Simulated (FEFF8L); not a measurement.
# MgO₂: extended fine structure at the Mg K edge

MgO₂ (space group Pa3̄, No. 205); a = 4.829 Å. The EXAFS of the Mg atoms was computed with FEFF from the structure: scattering paths within 5 Å, amplitude factor 0.9. Left: the oscillations, weighted by k². Right: the size of their Fourier transform over k from 3 to 11.5 1/Å. Ticks at the foot mark the neighbours' distances.

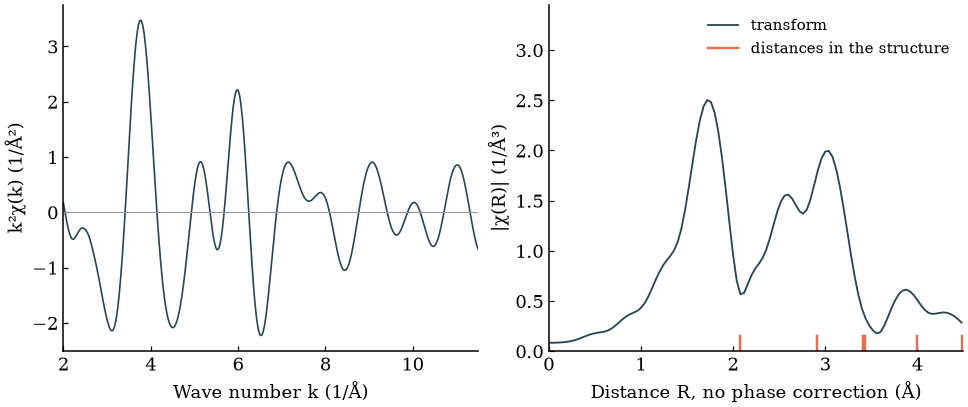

The transform's highest peak stands at 1.73 Å, 0.34 Å short of the nearest shell (six O at 2.07 Å): without a phase correction peaks appear at too small a distance. Farther out follow six O at 2.91 Å, 12 Mg at 3.41 Å and two O at 3.43 Å. The curves are for 77 K; the thermal damping follows a Debye model with 910 K, an assumed value. As all pairs share one Debye temperature, stiff bonds come out too soft and soft ones too stiff. The cell is a computed one, so distances may differ a little from measured ones.

The run (FEFF8L, EXAFS paths, MgO2, core hole full) took 18 s on 1 thread of Arm Neoverse V1, shared host.
